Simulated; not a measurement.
# Neighbours in Rb₂TiCl₆, shell by shell

Rb₂TiCl₆ (space group Fm3̄m, No. 225), a = 10.257 Å. Cell and atoms were relaxed with PBE.

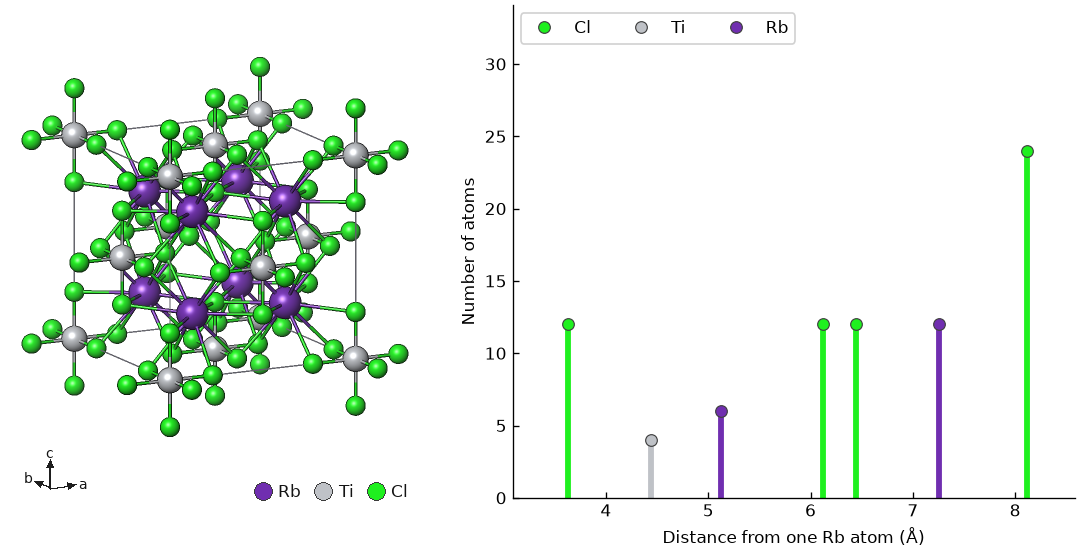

Counting outward from one Rb, the atoms come in shells: 12 Cl at 3.63 Å, 4 Ti at 4.44 Å, 6 Rb at 5.13 Å and 12 Cl at 6.12 Å. These are the distances at which a pair distribution function of the crystal peaks. The nearest other Rb atoms lie 5.13 Å away, 1.41 times as far as the first shell.

| distance (Å) | element | atoms |
| --- | --- | --- |
| 3.632 | Cl | 12 |
| 4.441 | Ti | 4 |
| 5.128 | Rb | 6 |
| 6.117 | Cl | 12 |
| 6.447 | Cl | 12 |
| 7.253 | Rb | 12 |
| 8.111 | Cl | 24 |

The run says nothing on whether this crystal structure is the stable one.

The run (cell relaxation, PBE, Rb2TiCl6, 9 atoms, k-mesh 5×5×5, cutoff 420 eV) took 28 s on 1 thread of Arm Neoverse V2, shared host.
